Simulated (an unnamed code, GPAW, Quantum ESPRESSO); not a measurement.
# Angle-resolved view of bilayer AB-type graphene, part 2 of 8

Wanted: the bands by layer, the work function or ionisation potential, and valence spectra of bilayer AB-type graphene.

What experiments report for this system:
- Band energy, crossing of 2p-pi and 2p-sigma bands, below Fermi level: 5.8 eV (UPS, He I; as-grown CVD bilayer on CuNi(111); UPS peak, not momentum resolved; band crossing assigned from literature; bilayer on metal substrate). “Chemically Induced Transformation of CVD-Grown Bilayer Graphene into Single Layer Diamond”, 2019, arxiv:1901.02131.
- Work function, 2 ML region (tentatively 3x3-like interface): 4.42 eV (threshold X-PEEM, erfc fit, Schottky corrected; furnace (CCS) grown on 6H-SiC(000-1), 2 ML region; local region on SiC; value depends on interface chemical state and charge transfer; interface assignment tentative; Schottky-corrected threshold). “Microscopic correlation between chemical and electronic states in epitaxial graphene on SiC(000-1)”, 2011, arxiv:1104.1359.
- Band energy, splitting of the two pi bands at M, lower two branches (uncovered regions): 0.38 eV (ARPES; bilayer graphene on SiC half covered by 1H-TaSe2; 10 K; Lower two branches in a spectrum showing two sets of pi bands; assigned by comparison with as-grown graphene; doped by SiC substrate). “Controlling structure and interfacial interaction of monolayer TaSe2 on bilayer graphene”, 2024, pmc:11018566.

unnamed code, Quantum ESPRESSO 7.5 and GPAW 26.7.0; DFT, LDA, plane-wave PAW, default files, scalar-relativistic (the session's first sound run).

So far, gap on the k-mesh (eV): step 2 (the crystal that the slab is cut from) 0.771.

### 3. Relaxing the atoms

System of this step: C. The cell holds 4 atoms: 4 C. Cell: a = 2.456 Å, b = 2.456 Å, c = 18.401 Å, α = 90.0°, β = 90.0°, γ = 120.0°. It derives from C. How the cell was made: sheets cut from a layered crystal; 2 sheets. Regions: L1, 2 atoms (2 C); L2, 2 atoms (2 C). Vacuum lies along c.

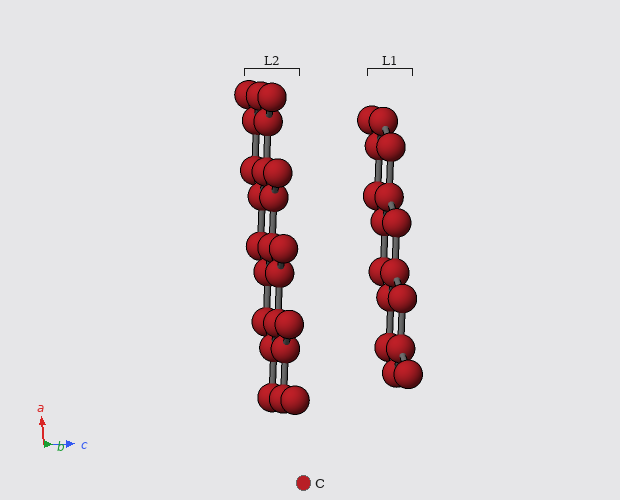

The cell of this step (carbon red). Bonds to atoms that aren't drawn are left out. 4×2×1 cells are drawn. Some periodic images of atoms are drawn too.

Levels and vacuum steps follow bond lengths, so the atoms are relaxed first. A dispersion term is on, which sets the spacing of the sheets. Its parameters are those fitted for PBE, a rough choice beside LDA, which binds strongly by itself.

Contents of input.yaml:

```yaml
crystal:
  lattice:
    - [2.456057423, 0.0, 0.0]
    - [-1.228028711, 2.127008121, 0.0]
    - [0.0, 0.0, 18.400563633]
  atoms:
    - { symbol: C, position: [0.333333333, 0.666666667, 0.59240379] }
    - { symbol: C, position: [0.666666667, 0.333333333, 0.589493434] }
    - { symbol: C, position: [0.666666667, 0.333333333, 0.410506566] }
    - { symbol: C, position: [0.0, 0.0, 0.40759621] }
kpoints:
  mp_grid: { grid: [18, 18, 1] }
scf:
  occupations: { method: fermi_dirac, width: 0.05 }
  n_extra_bands: 8
hamiltonian:
  xc: lda
  pseudopotentials: { kind: paw }
  dispersion: d3bj
output:
  forces: true
  write_potential: true
  volumetric_format: []
relax:
  f_tol: 0.03
  max_steps: 45
  cell: { fix: [c, alpha, beta] }
```

The run is started by

```sh
$ dft run input.yaml --threads 8 --pin off --max-ram 14336MiB --backend cpu --events-out ev --progress --plain --runs-dir out
```

Numbers of over 12 decimals in the logs are rounded to 6 here.

The log of the run:

```text
Warning: the engine holds no damping parameters fitted to this dispersion correction and functional, so the run takes those fitted to pbe (hamiltonian.dispersion, under Limitations)
[...]
Crystal: 4 atoms, lattice volume = 96.126 Å³
Basis set: ecut = 420 eV, 1807 PW (Γ)
Bands: 16, of which v1, the nominal top of the filled ones, is band 8 counted from 1 (7 counted from 0)
Symmetry: 12 space group operations
[...]
k-points: 37 of 324
[...]
SCF iter   1: F=—  HF=-972.309714 eV  |F-HF|=—  |Δ(HF+E_count)|=         —  Δρ=3.87e-3  dr2=8.20e-3  ethr=1.77e-3  ⟨swp⟩=5.9  Hψ=3564  notcnv=0  defer=4
[...]
SCF iter   7: F=-972.310339 eV  HF=-972.310339 eV  |F-HF|=5.41e-11  |Δ(HF+E_count)|=   8.78e-9  Δρ=7.53e-7  dr2=3.27e-10  ethr=3.42e-10  ⟨swp⟩=6.7  Hψ=3081  notcnv=0
SCF 1 converged in 7 iterations: F = -972.310339 eV  dr2 = 3.27e-10
[...]
relax step   1: F+E_penalty+E_count = -972.31033898 eV  Δ(F+E_penalty+E_count) = +0.000e0 eV  max|allowed force component| = 9.871e-1 eV/Å  Δτ_max = 0.0000 Å  P = -1.738 GPa  Ω = 96.126 Å³  fix = [c, alpha, beta]  reactions: c -0.830 GPa  (7 SCF iters, dr2 threshold 1.00e-7 eV, accepted)
Crystal: 4 atoms, lattice volume = 95.782 Å³
[...]
SCF iter   1: F=—  HF=-972.724412 eV  |F-HF|=—  |Δ(HF+E_count)|=         —  Δρ=3.81e-2  dr2=1.09e0  ethr=3.10e-3  ⟨swp⟩=8.2  Hψ=3919  notcnv=0  defer=1
[...]
SCF iter   7: F=-972.374870 eV  HF=-972.374870 eV  |F-HF|=1.02e-7  |Δ(HF+E_count)|=   5.50e-7  Δρ=7.34e-6  dr2=1.20e-7  ethr=2.50e-9  ⟨swp⟩=8.1  Hψ=3442  notcnv=0
SCF 2 converged in 7 iterations: F = -972.374870 eV  dr2 = 1.20e-7
[...]
relax step   2: F+E_penalty+E_count = -972.37486979 eV  Δ(F+E_penalty+E_count) = -6.453e-2 eV  max|allowed force component| = 2.555e-1 eV/Å  Δτ_max = 0.1934 Å  P = -0.815 GPa  Ω = 95.782 Å³  energy of the carried Pulay correction = +5.500e-4 eV  fix = [c, alpha, beta]  reactions: c +0.274 GPa  (7 SCF iters, dr2 threshold 4.00e-7 eV, accepted)
Crystal: 4 atoms, lattice volume = 95.710 Å³
iter 1 solved again at ethr=1.28e-3 eV; its pass at ethr=3.10e-3 eV (dr2=2.06e-1 eV) is discarded
[...]
SCF iter   6: F=-972.379127 eV  HF=-972.379127 eV  |F-HF|=2.79e-7  |Δ(HF+E_count)|=   4.61e-6  Δρ=1.88e-5  dr2=3.93e-7  ethr=2.50e-9  ⟨swp⟩=8.7  Hψ=3553  notcnv=0
SCF 3 converged in 6 iterations: F = -972.379127 eV  dr2 = 3.93e-7
relax step   3: F+E_penalty+E_count = -972.37912657 eV  Δ(F+E_penalty+E_count) = -4.257e-3 eV  max|allowed force component| = 6.261e-2 eV/Å  Δτ_max = 0.0734 Å  P = -0.847 GPa  Ω = 95.710 Å³  energy of the carried Pulay correction = +6.653e-4 eV  fix = [c, alpha, beta]  reactions: c -0.243 GPa  (6 SCF iters, dr2 threshold 4.00e-7 eV, accepted)
[...]
relax step   4: F+E_penalty+E_count = -972.38198510 eV  Δ(F+E_penalty+E_count) = -2.859e-3 eV  max|allowed force component| = 4.581e-2 eV/Å  Δτ_max = 0.0085 Å  P = +0.334 GPa  Ω = 95.046 Å³  energy of the carried Pulay correction = +1.736e-3 eV  fix = [c, alpha, beta]  reactions: c -0.189 GPa  (5 SCF iters, dr2 threshold 4.00e-7 eV, accepted)
[...]
relax step   5: F+E_penalty+E_count = -972.38278964 eV  Δ(F+E_penalty+E_count) = -8.045e-4 eV  max|allowed force component| = 8.580e-3 eV/Å  Δτ_max = 0.0187 Å  P = -0.014 GPa  Ω = 95.262 Å³  energy of the carried Pulay correction = +1.386e-3 eV  fix = [c, alpha, beta]  reactions: c -0.071 GPa  (5 SCF iters, dr2 threshold 4.00e-7 eV, accepted)
[...]
SCF iter   6: F=-972.381520 eV  HF=-972.381520 eV  |F-HF|=1.36e-12  |Δ(HF+E_count)|=  1.46e-11  Δρ=3.10e-8  dr2=2.59e-13  ethr=1.00e-12  ⟨swp⟩=7.8  Hψ=2598  notcnv=0
SCF 6 converged in 6 iterations: F = -972.381520 eV  dr2 = 2.59e-13
relax step   6: F+E_penalty+E_count = -972.38151963 eV  Δ(F+E_penalty+E_count) = +1.270e-3 eV  max|allowed force component| = 8.679e-3 eV/Å  Δτ_max = 0.0000 Å  P = -0.039 GPa  Ω = 95.262 Å³  fix = [c, alpha, beta]  reactions: c -0.066 GPa  stress off target by 2.59e-2 GPa on what of the cell is left free  SCF on the basis re-selected at this cell (its energy is not comparable with the rows above)  (6 SCF iters)
basis re-selected at this cell: Δ(F+E_penalty+E_count) = +1.270e-3 eV, ΔP = -0.025 GPa vs the last step (what re-selecting the basis moved, of the pressure what is left beyond the Pulay correction that the steps carried, after the strain that the cell walked since its last selection, with what the two solves' SCF thresholds leave and, on support functions, any second-order correction that the steps lacked; it is no m [...]
WARN: The output density's exchange-correlation potential varies sharply where the density is thin. Do not read a vacuum level from v_tot or v_xc, or from such a field of the output density. On a cell that repeats whose density bears no net charge and no dipole along the vacuum's axis use v_es (v_loc + v_h of the components); under efield.dipole_correction with no amplitude use v_es + v_field, which holds any externa [...]
SCF converged after 6 iterations
Free energy (F): -972.381520 eV
[...]
Internal energy: -972.380663 eV  (E = F + TS)
E sigma→0 (E₀):  -972.381091 eV
Entropy (-TS):   -0.000857 eV (-0.214 meV/atom)
Fermi energy:    -0.381141 eV
[...]
--- Forces (eV/Å), atoms counted from 1 ---
  atom   1  C     -0.00000000    -0.00000000     0.00094688
  atom   2  C      0.00000000     0.00000000    -0.00867920
  atom   3  C      0.00000000    -0.00000000     0.00867920
  atom   4  C     -0.00000000     0.00000000    -0.00094688
  max |Σ_I F_I| component: 7.40e-17 eV/Å
--- Stress (GPa, compression-positive) ---
       -0.025853      -0.000000      -0.000000
       -0.000000      -0.025853      -0.000000
       -0.000000      -0.000000      -0.066276
  P = ⅓ Tr σ = -0.0393 GPa (-0.393 kbar)
--- Band table (eV; the first three rows and the last of 37) ---
  k-point 0: bands = [... 4 lower, -3.3667, -3.3667, -3.3473, -3.3473, 3.1862, 3.6875, 4.4953, 5.9138, ... 4 higher]
  k-point 1: bands = [... 4 lower, -3.6634, -3.6366, -3.5299, -3.5053, 3.2851, 3.7878, 4.5972, 6.0143, ... 4 higher]
  k-point 2: bands = [... 4 lower, -4.4806, -4.4377, -3.9612, -3.9279, 3.5818, 4.0881, 4.9028, 6.3157, ... 4 higher]
  k-point 36: bands = [... 4 lower, -11.1194, -11.1194, -0.8840, -0.3811, -0.3811, 0.1657, 10.0411, 10.0411, ... 4 higher]
--- Relaxed structure (5 steps of the walk, 5 accepted, 1 SCFs on fresh bases) ---
  F+E_penalty+E_count = -972.38151963 eV   max|allowed force component| = 8.679e-3 eV/Å   (the final SCF, on the basis selected at the relaxed cell)
  cell:  # Å, volume = 95.2625 Å³
    - [2.445007, -2.873762245862088e-10, 0]
    - [-1.222503, 2.117438, 0]
    - [0, 0, 18.400563633]
  atoms:
    - { symbol: C, position: [0.333333, 0.666667, 0.584531] }
    - { symbol: C, position: [0.666667, 0.333333, 0.584485] }
    - { symbol: C, position: [0.666667, 0.333333, 0.415515] }
    - { symbol: C, position: [3.4694469390288955e-18, 3.238150488059214e-17, 0.415469] }
```

Run time: 2.3 s. Hardware: 8 threads of Arm Neoverse V2, shared host; peak memory 0.42 GiB.

Relaxation path:

| step | energy less that of the first step (eV) | largest force component (eV/Å) | pressure (GPa) | volume (Å³) |
| --- | --- | --- | --- | --- |
| 1 | 0.0000 | 0.9871 | -1.74 | 96.13 |
| 2 | -0.0645 | 0.2555 | -0.81 | 95.78 |
| 3 | -0.0688 | 0.0626 | -0.85 | 95.71 |
| 4 | -0.0716 | 0.0458 | 0.33 | 95.05 |
| 5 | -0.0725 | 0.0086 | -0.01 | 95.26 |
| 6* | -0.0712 | 0.0087 | -0.04 | 95.26 |

Relaxation steps marked * repeat the geometry before them on a plane-wave basis chosen anew for their cell, so energy and pressure can jump there.

The run keeps the 12 symmetry operations that it works with, so distortions that break them were not tested.

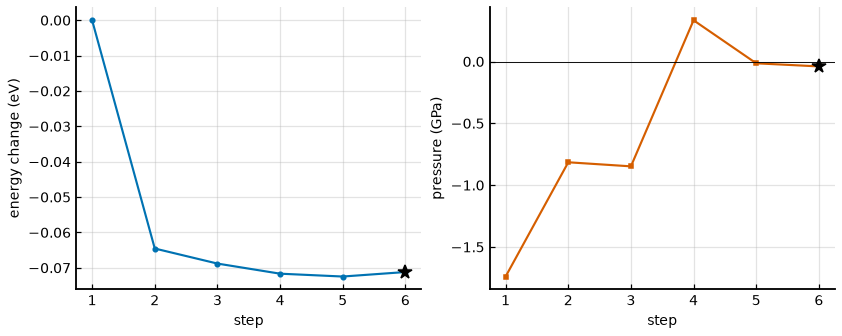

Energy and pressure along the relaxation. Stars mark steps on a basis chosen anew.

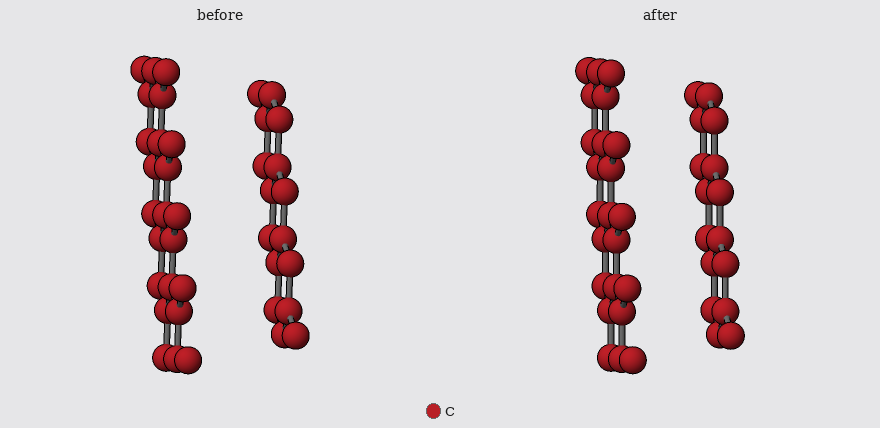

Before and after, at one scale. Bonds to atoms that aren't drawn are left out.

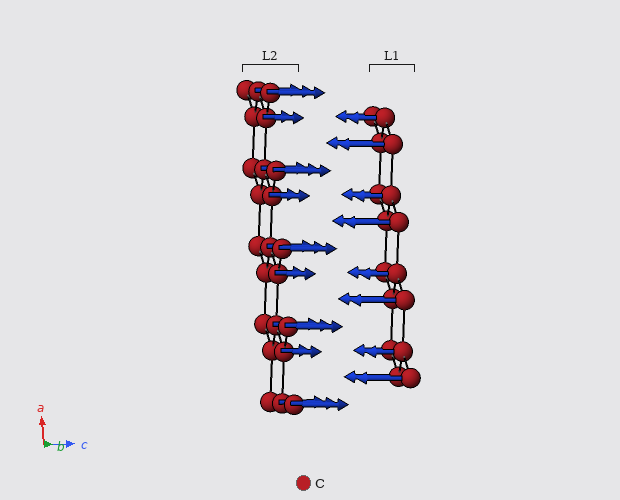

Displacements in the relaxation, exaggerated, measured against the changing cell; the longest in the cell stands for 0.14 Å. Bonds to atoms that aren't drawn are left out. 4×2×1 cells are drawn. Some periodic images of atoms are drawn too.

| cell as run | before | after | change |
| --- | --- | --- | --- |
| a (Å) | 2.456 | 2.445 | -0.4 % |
| b (Å) | 2.456 | 2.445 | -0.4 % |

The atoms that moved most (Å, along periodic axes as changes of fractional coordinates times the final cell, across vacuum about the mean position):

| atom | dx | dy | dz | length |
| --- | --- | --- | --- | --- |
| C1 | 0.000 | 0.000 | -0.145 | 0.145 |
| C4 | 0.000 | 0.000 | 0.145 | 0.145 |
| C3 | 0.000 | 0.000 | 0.092 | 0.092 |
| C2 | 0.000 | 0.000 | -0.092 | 0.092 |

Final coordinates:

```xyz
4
Lattice="2.4450 0.0000 0.0000 -1.2225 2.1174 0.0000 0.0000 0.0000 18.4006" Properties=species:S:1:pos:R:3
C     0.0000    1.4116   10.7557
C     1.2225    0.7058   10.7549
C     1.2225    0.7058    7.6457
C     0.0000    0.0000    7.6449
```

This step gave:

```yaml
free_energy: -972.3815 eV
energy_at_zero_smearing: -972.3811 eV
smearing_term_ts: 8.57e-4 eV
fermi_energy: -0.3811 eV
pressure: -0.03933 GPa
work_function_upper_face: 4.554 eV
work_function_lower_face: 4.554 eV
```

The relaxation ends with a largest force component of 0.0087 eV/Å.

(Continued in part 3 of 8.)

[Logs are printed without paths, hosts, clocks, repeated set-up lines and the standing remarks that a program may print on its own settings, such as how far it seeks lower states.]

[Hosts, paths, dates, database ids (printed as entryN), source tags and the programs' standing remarks are cut or masked in the printed files.]

[Maps of the electrostatic potential energy from the unnamed code leave out the sawtooth potential of an applied field or a dipole correction, so their vacuum need not be flat; work functions include it.]
